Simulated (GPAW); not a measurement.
**Quasiparticle gap of Sr2TaGaO6 (I4/m) in GPAW**

Aim: the G0W0 gap of Sr2TaGaO6 (I4/m) on LDA, step by step.

Method: LDA and many-body steps on it, plane waves, in GPAW 26.7.0.

### 1. Starting point

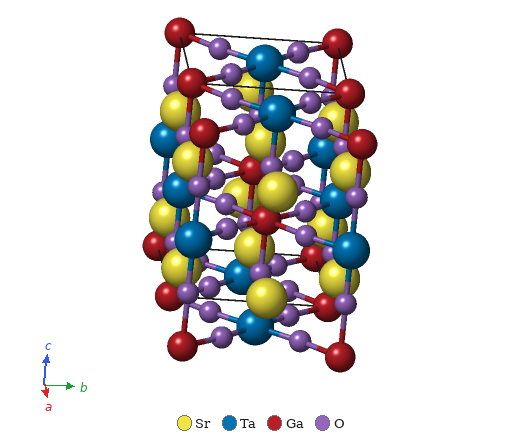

The cell as given, slightly off an axis (strontium yellow, tantalum blue, gallium red, oxygen purple). 2×1×1 cells are drawn. This picture shows the conventional cell, with its axes. Some periodic images of atoms are drawn too.

Structure file:

```cif
data_structure
_symmetry_space_group_name_H-M 'I4/m'
_symmetry_Int_Tables_number 87
_cell_length_a 5.5754
_cell_length_b 5.5754
_cell_length_c 7.8949
_cell_angle_alpha 90.000
_cell_angle_beta 90.000
_cell_angle_gamma 90.000
_cell_volume 245.41
loop_
_atom_site_label
_atom_site_type_symbol
_atom_site_symmetry_multiplicity
_atom_site_Wyckoff_symbol
_atom_site_fract_x
_atom_site_fract_y
_atom_site_fract_z
_atom_site_occupancy
Sr1 Sr 4 d 0.00000 0.50000 0.25000 1
Ta1 Ta 2 b 0.50000 0.50000 0.00000 1
Ga1 Ga 2 a 0.00000 0.00000 0.00000 1
O1 O 4 e 0.00000 0.00000 0.24990 1
O2 O 8 h 0.26710 0.23270 0.00000 1
```

The cell and positions come from the Crystallography Open Database and are kept as given unless a step says otherwise. Spin-orbit coupling is left out unless a step names it.

### 2. Ground state

This step: GPAW 26.7.0; DFT, LDA, plane waves, PAW.

The ground-state density comes first.

Contents of run.py:

```python
import json
import numpy as np
from gpaw.mpi import world
from ase import Atoms
from gpaw import GPAW, PW, FermiDirac

atoms = Atoms(['Sr', 'Sr', 'Ta', 'Ga', 'O', 'O', 'O', 'O', 'O', 'O'],
    cell=[[-2.7876950000, 2.7876950000, 3.9474500000],
      [2.7876950000, -2.7876950000, 3.9474500000],
      [2.7876950000, 2.7876950000, -3.9474500000]],
    scaled_positions=[[0.7500000000, 0.2500000000, 0.5000000000],
      [0.2500000000, 0.7500000000, 0.5000000000],
      [0.5000000000, 0.5000000000, 0.0000000000],
      [0.0000000000, 0.0000000000, 0.0000000000],
      [0.2499000000, 0.2499000000, 0.0000000000],
      [0.7501000000, 0.7501000000, 0.0000000000],
      [0.2327000000, 0.2671000000, 0.4998000000],
      [0.2671000000, 0.7673000000, 0.0344000000],
      [0.7673000000, 0.7329000000, 0.5002000000],
      [0.7329000000, 0.2327000000, 0.9656000000]],
    pbc=(True, True, True))
calc = GPAW(mode=PW(600),
    xc='LDA',
    kpts={'size': (6, 6, 6), 'gamma': True},
    occupations=FermiDirac(0.001),
    nbands=-11,
    convergence={'density': 1e-6, 'bands': -3},
    maxiter=100,
    txt='gs.txt')
atoms.calc = calc
res = {'energy': atoms.get_potential_energy()}
kpts = calc.get_ibz_k_points()
res['kpts'] = kpts
res['eigenvalues'] = [calc.get_eigenvalues(kpt=k) for k in range(len(kpts))]
res['n_electrons'] = calc.get_number_of_electrons()
calc.write('gs.gpw')

if world.rank == 0:
    with open('result.json', 'w') as f:
        json.dump(res, f, default=lambda x: x.tolist())
```

The run is started by

```
$ mpirun -n 4 gpaw python run.py
```

Numbers of over 12 decimals in the logs are rounded to 6 here.

The log of the run:

```text
__  _  _
 | _ |_)|_||  |
 |__||  | ||/\| - 26.7.0

Input parameters:
  mode=PW(ecut=600.0),
  convergence={'density': 1e-06, 'bands': -3},
  kpts=MonkhorstPack(size=(6, 6, 6), gamma=True),
  maxiter=100,
  nbands=-11,
  occupations=Occupations(name='fermi-dirac', width=0.001, fixmagmom=False),
  xc=XC(name='LDA')
  [... matrices ...]
Diagonalizing LCAO Hamiltonian
Converting LCAO to pw mode

        O

            O
        TaSr
           O
        O     OSr

        Ga   O

Atoms  # Å, Bohr magnetons
|   | symbol |         x |         y |         z |    initial magnetic moments |
| 0 |     Sr | -0.000000 |  2.787695 |  1.973725 | ( 0.0000,  0.0000,  0.0000) |
| 1 |     Sr |  2.787695 |  0.000000 |  1.973725 | ( 0.0000,  0.0000,  0.0000) |
| 2 |     Ta |  0.000000 |  0.000000 |  3.947450 | ( 0.0000,  0.0000,  0.0000) |
| 3 |     Ga |  0.000000 |  0.000000 |  0.000000 | ( 0.0000,  0.0000,  0.0000) |
| 4 |      O | -0.000000 |  0.000000 |  1.972936 | ( 0.0000,  0.0000,  0.0000) |
| 5 |      O | -0.000000 |  0.000000 |  5.921964 | ( 0.0000,  0.0000,  0.0000) |
| 6 |      O |  1.489187 |  1.297393 | -0.000000 | ( 0.0000,  0.0000,  0.0000) |
| 7 |      O |  1.490302 | -1.298508 |  3.947450 | ( 0.0000,  0.0000,  0.0000) |
| 8 |      O |  1.298508 |  1.490302 |  3.947450 | ( 0.0000,  0.0000,  0.0000) |
| 9 |      O |  1.297393 |  4.086203 | -0.000000 | ( 0.0000,  0.0000,  0.0000) |

Unit cell  # Å
| periodic |         x |         y |         z |  lengths |     angles |
|      yes | -2.787695 |  2.787695 |  3.947450 | 5.578965 | 120.042388 |
|      yes |  2.787695 | -2.787695 |  3.947450 | 5.578965 | 120.042388 |
|      yes |  2.787695 |  2.787695 | -3.947450 | 5.578965 |  89.926597 |

Number of symmetries: 8
Symmetry operations  # r_c * U_cc + t_c -> r_c
|   | kind |            matrix            |
| 0 |  C4  |  1, 1, 1,  0, 0,-1, -1, 0, 0 |
| 1 |  E   |  1, 0, 0,  0, 1, 0,  0, 0, 1 |
| 2 |  C2  |  0, 1, 0,  1, 0, 0, -1,-1,-1 |
| 3 |  S4  |  0, 0, 1, -1,-1,-1,  0, 1, 0 |
| 4 |  C4  |  0, 0,-1,  1, 1, 1,  0,-1, 0 |
| 5 |  σ   |  0,-1, 0, -1, 0, 0,  1, 1, 1 |
| 6 |  i   | -1, 0, 0,  0,-1, 0,  0, 0,-1 |
| 7 |  S4  | -1,-1,-1,  0, 0, 1,  1, 0, 0 |

BZ-sampling:
  Number of BZ points: 216
  Number of IBZ points: 36

  Monkhorst-Pack size: [6, 6, 6]
  Monkhorst-Pack shift: [0.083333, 0.083333, 0.083333]

K-points  # in reciprocal-cell coordinates
|     |                                coordinates |     weight |
|   0 | (  0.00000000,   0.00000000,   0.00000000) | 0.00462963 |
|   1 | (  0.16666667,  -0.16666667,   0.00000000) | 0.01851852 |
|   2 | (  0.16666667,  -0.16666667,   0.16666667) | 0.01851852 |
|   3 | (  0.16666667,   0.00000000,   0.00000000) | 0.03703704 |
|   4 | (  0.16666667,   0.16666667,  -0.16666667) | 0.00925926 |
|   5 | (  0.33333333,  -0.33333333,  -0.16666667) | 0.01851852 |
|   6 | (  0.33333333,  -0.33333333,   0.00000000) | 0.01851852 |
|   7 | (  0.33333333,  -0.33333333,   0.16666667) | 0.01851852 |
|   8 | (  0.33333333,  -0.33333333,   0.33333333) | 0.01851852 |
|   9 | (  0.33333333,  -0.16666667,  -0.16666667) | 0.03703704 |
| ... |                                            |            |
|  35 | (  0.50000000,   0.50000000,   0.50000000) | 0.00462963 |

Plane wave coefficients: 4111
Cutoff: 600.0 eV

Spin-components: 1 (collinear spins)
Bands:           47
Projectors:      51
Spin-degeneracy: 2
Datatype:        complex128

  Storage: CPU
  Wave functions: 111_292_992 bytes (27_823_248 per core)
  Projectors: 94_717_440 bytes (23_679_360 per core)
  [... matrices ...]
Parallelization:
  kpt:    4
  domain: 1
  band:   1

Density:
  Valence electrons: 72.0
  Components: 1
  Grid points: [32 32 32]
  Charge: 0.0  # |e|

Potential:
  Grid points: [32 32 32]

species:
  Sr:
    name:    Strontium
    Z:       38.0
    valence: 10
    core:    28
    charge:  0.0  # [|e|]
    compensation charges:
      type: gauss
      rc: 0.40  # [Å]
      lmax: 2
    cutoffs:
      filter: 2.39  # [Å]
      core: 1.85  # [Å]
    projectors
    | kind |    occ | energy [eV] | rcut [Å] |
    |   4s |  2.000 |     -40.901 |    1.291 |
    |   5s |  2.000 |      -3.641 |    1.291 |
    |   4p |  6.000 |     -22.864 |    1.291 |
    |    p |        |       4.348 |    1.291 |
    |    d |        |       0.000 |    1.254 |

    Using partial waves for Sr as LCAO basis

  Ta:
    name:    Tantalum
    Z:       73.0
    valence: 13
    core:    60
    charge:  0.0  # [|e|]
    compensation charges:
      type: gauss
      rc: 0.42  # [Å]
      lmax: 2
    cutoffs:
      filter: 2.36  # [Å]
      core: 3.45  # [Å]
    projectors
    | kind |    occ | energy [eV] | rcut [Å] |
    |   5s |  2.000 |     -72.979 |    1.365 |
    |   6s |  2.000 |      -5.599 |    1.365 |
    |   5p |  6.000 |     -39.590 |    1.349 |
    |   6p |  0.000 |      -1.483 |    1.349 |
    |   5d |  3.000 |      -3.794 |    1.307 |
    |    d |        |      23.417 |    1.307 |

    Using partial waves for Ta as LCAO basis

  Ga:
    name:    Gallium
    Z:       31.0
    valence: 3
    core:    28
    charge:  0.0  # [|e|]
    compensation charges:
      type: gauss
      rc: 0.37  # [Å]
      lmax: 2
    cutoffs:
      filter: 2.06  # [Å]
      core: 4.17  # [Å]
    projectors
    | kind |    occ | energy [eV] | rcut [Å] |
    |   4s |  2.000 |      -9.167 |    1.164 |
    |   4p |  1.000 |      -2.734 |    1.164 |
    |    s |        |      18.045 |    1.164 |
    |    p |        |      24.478 |    1.164 |
    |    d |        |       0.000 |    1.164 |

    Using partial waves for Ga as LCAO basis

  O:
    name:    Oxygen
    Z:       8.0
    valence: 6
    core:    2
    charge:  0.0  # [|e|]
    compensation charges:
      type: gauss
      rc: 0.21  # [Å]
      lmax: 2
    cutoffs:
      filter: 1.17  # [Å]
      core: 0.83  # [Å]
    projectors
    | kind |    occ | energy [eV] | rcut [Å] |
    |   2s |  2.000 |     -23.752 |    0.688 |
    |   2p |  4.000 |      -9.195 |    0.598 |
    |    s |        |       3.459 |    0.688 |
    |    p |        |      18.016 |    0.598 |
    |    d |        |       0.000 |    0.619 |

    Using partial waves for O as LCAO basis

Reference energy: -661691.294222  # eV

eigensolver:
  PPCG
  Converge bands: -3
  niter=2

density mixing:
  MSR1-Mixer
  Pratt-step length: 0.05
  Maximum mixing coefficient: 0.75
  Old densities: 10
  SVD Regularization: 0.005
  Good broyden scale: 1.0
  Trust region scale: 1.0
  Backstep threshold: 4.0
  History deletion threshold: 6.0
  Fourier metric: weight=20.0, sigma=0.015

occupation numbers:
  Fermi-Dirac:
    width: 0.0010  # eV

poisson solver:
  ecut: 4800.0  # eV

xc functional:
  name: None

Initialization done in: 3.888 s

convergence criteria:
- Maximum integral of absolute [dens]ity change: 1e-06 electrons / valence electron
- Maximum [total energy] change in last 3 cyles: 0.0005 eV / valence electron
- Maximum integral of absolute [eigenst]ate change: 4e-08 eV^2 / valence electron
maximum number of iterations: 100

SCF iterations
|iter     |     time |      energy | eigst |  dens |
|iter:   1|  |  -91.299388 | +0.61 |       |
|iter:   2|  |  -88.932840 | -0.08 | -0.86 |
|iter:   3|  |  -82.906651 | +0.17 | -0.92 |
|iter:   4|  |  -82.829365 | -0.47 | -1.49 |
|iter:   5|  |  -82.812961 | -0.90 | -1.74 |
|iter:   6|  |  -82.809517c| -1.27 | -2.17 |
|iter:   7|  |  -82.809599c| -1.64 | -2.98 |
|iter:   8|  |  -82.809598c| -1.92 | -3.73 |
|iter:   9|  |  -82.809599c| -2.02 | -4.21 |
|iter:  10|  |  -82.809599c| -2.26 | -4.69 |
|iter:  11|  |  -82.809599c| -2.49 | -5.29 |
|iter:  12|  |  -82.809599c| -2.51 | -5.78 |
|iter:  13|  |  -82.809599c| -2.67 | -6.30c|
|iter:  14|  |  -82.809599c| -2.92 | -7.14c|
|iter:  15|  |  -82.809599c| -3.20 | -7.77c|
|iter:  16|  |  -82.809599c| -2.60 | -8.56c|
|iter:  17|  |  -82.809599c| -2.80 | -8.93c|
|iter:  18|  |  -82.809599c| -3.09 | -9.42c|
|iter:  19|  |  -82.809599c| -3.44 |-10.19c|
|iter:  20|  |  -82.809599c| -3.59 |-10.52c|
|iter:  21|  |  -82.809599c| -3.81 |-11.01c|
|iter:  22|  |  -82.809599c| -3.76 |-11.16c|
|iter:  23|  |  -82.809599c| -3.85 |-11.61c|
|iter:  24|  |  -82.809599c| -3.79 |-11.71c|
|iter:  25|  |  -82.809599c| -3.89 |-11.75c|
|iter:  26|  |  -82.809599c| -3.50 |-11.79c|
|iter:  27|  |  -82.809599c| -2.37 |-11.70c|
|iter:  28|  |  -82.809599c| -3.45 |-12.30c|
[...]
|iter:  54|  |  -82.809599c| -7.02 |-14.94c|
|iter:  55|  |  -82.809599c| -7.14 |-14.91c|
|iter:  56|  |  -82.809599c| -7.24 |-15.37c|
|iter:  57|  |  -82.809599c| -7.11 |-15.20c|
|iter:  58|  |  -82.809599c| -3.86 |-15.38c|
[... further lines of this kind ...]
|iter:  76|  |  -82.809599c| -7.51c|-15.65c|

Converged in 76 steps
SCF loop duration: 108.974 s (1.434 s/step)
Energy contributions relative to reference atoms: (reference = -661691.294222)
  [... matrices ...]
Energy contributions:
  Kinetic:          81.234144
  Coulomb:         -79.408884
  Zero:              0.331068
  External:          0.000000
  Xc:              -84.965926
  Entropy:          -0.000000
  Spinorbit:         0.000000
  ----------------------------
  Free energy:     -82.809599
  Extrapolated:    -82.809599

dipole moment: (-32.732598, -32.732598, 26.530185)  # |e|*Ang

Fermi level: 7.317
Eigenvalues  # (at kpt = [0.000, 0.000, 0.000])
| band index |      eig [eV] | occ [0-2] |
|          0 |       -60.879 |     2.000 |
|        ... |               |           |
|         28 |         5.040 |     2.000 |
|         29 |         5.040 |     2.000 |
|         30 |         5.584 |     2.000 |
|         31 |         5.593 |     2.000 |
|         32 |         5.593 |     2.000 |
|         33 |         6.089 |     2.000 |
|         34 |         6.176 |     2.000 |
|         35 |         6.176 |     2.000 |
|         36 |        10.116 |     0.000 |
[...]
|         40 |        11.454 |     0.000 |
|         41 |        11.640 |     0.000 |
|         42 |        12.820 |     0.000 |
|         43 |        12.835 |     0.000 |
|        ... |               |           |
|         46 |        15.797 |     0.000 |

Gap: 3.940 eV
Transition (v -> c):
  (s=0, k=0, n=35, [0.00, 0.00, 0.00]) -> (s=0, k=0, n=36, [0.00, 0.00, 0.00])
No difference between direct/indirect transitions
# Writing to gs.gpw (mode='')
  [... matrices ...]

timing:  # [seconds]
  Total: 112.895  # ━━━━━━━━━━━━━━━━━━━━━━━━━━━━━━━━━━━━━━━━━━━━━━━━━━━━━━━━━
  Init:    3.498  # ━━
  SCF:   108.974  # ━━━━━━━━━━━━━━━━━━━━━━━━━━━━━━━━━━━━━━━━━━━━━━━━━━━━━━━
```

Wall time 1.9 min (4 MPI ranks of Intel Xeon Platinum 8488C (Sapphire Rapids), shared host); peak memory 1.1 GiB.

Numbers from this step:

```
total energy               : -82.8096 eV
gap                        : 3.940 eV
k of the valence top       : 0, 0, 0
k of the conduction bottom : 0, 0, 0
least direct gap           : 3.940 eV
```

The gap is direct, at Γ.

### 3. Bands along the symmetry lines

The cheap functional maps the bands first; the places of the edges decide which points the dearer methods must see.

Contents of run.py:

```python
import json
import numpy as np
from gpaw.mpi import world
from gpaw import GPAW

path = [[0.000000, 0.000000, 0.000000],
    [0.000000, 0.000000, 0.062500],
    [0.000000, 0.000000, 0.125000],
    [0.000000, 0.000000, 0.187500],
    [0.000000, 0.000000, 0.250000],
    [0.000000, 0.000000, 0.312500],
    [0.000000, 0.000000, 0.375000],
    [0.000000, 0.000000, 0.437500],
    [0.000000, 0.000000, 0.500000],
    [0.031250, 0.031250, 0.468750],
    [0.062500, 0.062500, 0.437500],
    [0.093750, 0.093750, 0.406250],
    [0.125000, 0.125000, 0.375000],
    [0.156250, 0.156250, 0.343750],
    [0.187500, 0.187500, 0.312500],
    [0.218750, 0.218750, 0.281250],
    [0.250000, 0.250000, 0.250000],
    [0.218750, 0.281250, 0.218750],
    [0.187500, 0.312500, 0.187500],
    [0.156250, 0.343750, 0.156250],
    [0.125000, 0.375000, 0.125000],
    [0.093750, 0.406250, 0.093750],
    [0.062500, 0.437500, 0.062500],
    [0.031250, 0.468750, 0.031250],
    [0.000000, 0.500000, 0.000000],
    [0.000000, 0.437500, 0.000000],
    [0.000000, 0.375000, 0.000000],
    [0.000000, 0.312500, 0.000000],
    [0.000000, 0.250000, 0.000000],
    [0.000000, 0.187500, 0.000000],
    [0.000000, 0.125000, 0.000000],
    [0.000000, 0.062500, 0.000000],
    [0.000000, 0.000000, 0.000000],
    [0.062500, 0.062500, -0.062500],
    [0.125000, 0.125000, -0.125000],
    [0.187500, 0.187500, -0.187500],
    [0.250000, 0.250000, -0.250000],
    [0.312500, 0.312500, -0.312500],
    [0.375000, 0.375000, -0.375000],
    [0.437500, 0.437500, -0.437500],
    [0.500000, 0.500000, -0.500000],
    [0.484335, 0.515665, -0.484335],
    [0.468670, 0.531330, -0.468670],
    [0.453005, 0.546995, -0.453005],
    [0.437340, 0.562660, -0.437340],
    [0.421675, 0.578325, -0.421675],
    [0.406010, 0.593990, -0.406010],
    [0.390345, 0.609655, -0.390345],
    [0.374680, 0.625320, -0.374680],
    [-0.374680, 0.374680, 0.374680],
    [-0.327845, 0.327845, 0.327845],
    [-0.281010, 0.281010, 0.281010],
    [-0.234175, 0.234175, 0.234175],
    [-0.187340, 0.187340, 0.187340],
    [-0.140505, 0.140505, 0.140505],
    [-0.093670, 0.093670, 0.093670],
    [-0.046835, 0.046835, 0.046835],
    [0.000000, 0.000000, 0.000000],
    [-0.000000, 0.000000, 0.500000],
    [-0.031170, 0.031170, 0.500000],
    [-0.062340, 0.062340, 0.500000],
    [-0.093510, 0.093510, 0.500000],
    [-0.124680, 0.124680, 0.500000],
    [-0.155850, 0.155850, 0.500000],
    [-0.187020, 0.187020, 0.500000],
    [-0.218190, 0.218190, 0.500000],
    [-0.249360, 0.249360, 0.500000],
    [0.500000, 0.500000, -0.249360],
    [0.500000, 0.500000, -0.280690],
    [0.500000, 0.500000, -0.312020],
    [0.500000, 0.500000, -0.343350],
    [0.500000, 0.500000, -0.374680],
    [0.500000, 0.500000, -0.406010],
    [0.500000, 0.500000, -0.437340],
    [0.500000, 0.500000, -0.468670],
    [0.500000, 0.500000, -0.500000]]
calc = GPAW('gs.gpw').fixed_density(kpts=path,
    symmetry='off',
    nbands=46,
    convergence={'bands': 42},
    txt='bands.txt')
res = {}
kpts = calc.get_ibz_k_points()
res['kpts'] = kpts
res['eigenvalues'] = [calc.get_eigenvalues(kpt=k) for k in range(len(kpts))]
res['n_electrons'] = calc.get_number_of_electrons()

if world.rank == 0:
    with open('result.json', 'w') as f:
        json.dump(res, f, default=lambda x: x.tolist())
```

The run is started by

```
$ mpirun -n 4 gpaw python run.py
```

The log of the run:

```text
Diagonalizing LCAO Hamiltonian
Converting LCAO to pw mode
convergence criteria:
- Maximum integral of absolute [eigenst]ate change: 4e-08 eV^2 / valence electron
maximum number of iterations: 100

SCF iterations
|iter     |     time |      energy | eigst |  dens |
|iter:   1|  |             | +0.53 |       |
|iter:   2|  |             | -0.20 |       |
|iter:   3|  |             | -0.39 |       |
[...]
|iter:  48|  |             | -5.73 |       |
|iter:  49|  |             | -5.80 |       |
[... further lines of this kind ...]
|iter:  85|  |             | -7.52c|       |
SCF steps: 85
  __  _  _
 | _ |_)|_||  |
 |__||  | ||/\| - 26.7.0

Input parameters:
  mode=PW(ecut=600.0),
  convergence={'bands': 42},
  gpts=array([32, 32, 32]),
  kpts=KPoints(kpts=array([[ 0.      ,  0.      ,  0.      ],
         [ 0.      ,  0.      ,  0.0625  ],
         [ 0.      ,  0.      ,  0.125   ],
         [ 0.      ,  0.      ,  0.1875  ],
[...]
[ 0.484335,  0.515665, -0.484335],
[...]
[ 0.453005,  0.546995, -0.453005],
[...]
[ 0.421675,  0.578325, -0.421675],
[...]
[ 0.390345,  0.609655, -0.390345],
[...]
[-0.37468 ,  0.37468 ,  0.37468 ],
         [-0.327845,  0.327845,  0.327845],
         [-0.28101 ,  0.28101 ,  0.28101 ],
         [-0.234175,  0.234175,  0.234175],
         [-0.18734 ,  0.18734 ,  0.18734 ],
         [-0.140505,  0.140505,  0.140505],
[...]
[-0.046835,  0.046835,  0.046835],
[...]
[-0.21819 ,  0.21819 ,  0.5     ],
         [-0.24936 ,  0.24936 ,  0.5     ],
[...]
[ 0.5     ,  0.5     , -0.43734 ],
         [ 0.5     ,  0.5     , -0.46867 ],
         [ 0.5     ,  0.5     , -0.5     ]])),
  maxiter=100,
  nbands=46,
  occupations=Occupations(name='fermi-dirac', width=0.001, fixmagmom=False),
  parallel={},
  symmetry=Symmetry(point_group=False, time_reversal=False),
  xc=XC(name='LDA')
```

Elapsed: 3.6 min, on 4 MPI ranks; peak memory 1.4 GiB; 14 min of CPU time.

Numbers from this step:

| Item | Value |
| --- | --- |
| gap | 3.940 eV |
| k of the valence top | 0, 0, 0 |
| k of the conduction bottom | 0, 0, 0 |
| least direct gap | 3.940 eV |

The gap is 3.940 eV, as in the run before at this level.

Electronic bands along the path, in eV, zero at the top of the highest filled band:

| point | band 33 | band 34 | band 35 | band 36 | band 37 | band 38 | band 39 | band 40 |
| --- | --- | --- | --- | --- | --- | --- | --- | --- |
| Γ | -0.58 | -0.09 | 0.00 | 0.00 | 3.94 | 3.94 | 3.97 | 5.07 |
| X | -1.49 | -0.96 | -0.96 | -0.06 | 4.11 | 4.74 | 5.15 | 5.48 |
| P | -1.46 | -1.24 | -0.55 | -0.55 | 4.58 | 4.58 | 4.99 | 5.93 |
| N | -0.65 | -0.56 | -0.52 | -0.49 | 4.33 | 4.40 | 4.47 | 7.14 |
| Γ | -0.58 | -0.09 | 0.00 | 0.00 | 3.94 | 3.94 | 3.97 | 5.07 |
| M | -1.56 | -0.93 | -0.93 | -0.09 | 4.13 | 5.09 | 5.16 | 5.16 |
| S | -1.13 | -1.07 | -0.79 | -0.29 | 4.29 | 4.95 | 5.00 | 5.70 |
| jump to S0 | -1.13 | -1.07 | -0.79 | -0.29 | 4.29 | 4.95 | 5.00 | 5.70 |
| Γ | -0.58 | -0.09 | 0.00 | 0.00 | 3.94 | 3.94 | 3.97 | 5.07 |
| jump to X | -1.49 | -0.96 | -0.96 | -0.06 | 4.11 | 4.74 | 5.15 | 5.48 |
| R | -1.43 | -1.24 | -0.54 | -0.53 | 4.55 | 4.58 | 5.16 | 5.78 |
| jump to G | -1.43 | -1.24 | -0.54 | -0.53 | 4.55 | 4.58 | 5.16 | 5.78 |
| M | -1.56 | -0.93 | -0.93 | -0.09 | 4.13 | 5.09 | 5.16 | 5.16 |

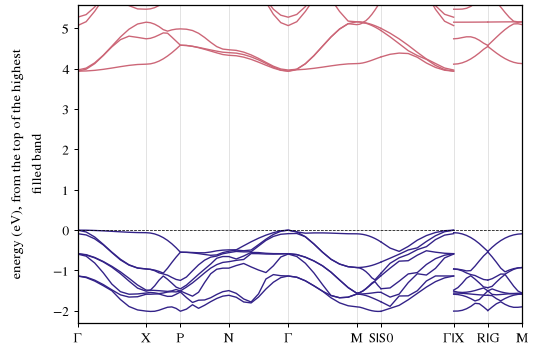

Electronic bands along the path; lines of filled and empty bands in two colours.

[end of part 1 of 2]

[Paths, hosts, dates, memory and timing lines, banners, echoed tables and standing remarks are left out of the program output.]

[Logs are printed without paths, hosts, clocks, repeated set-up lines and the standing remarks that a program may print on its own settings, such as how far it seeks lower states.]

[Runs of the session that timed out or met a known fault of the program may be left out.]

[Hosts, paths, dates, database ids (printed as entryN), source tags and the programs' standing remarks are cut or masked in the printed files.]
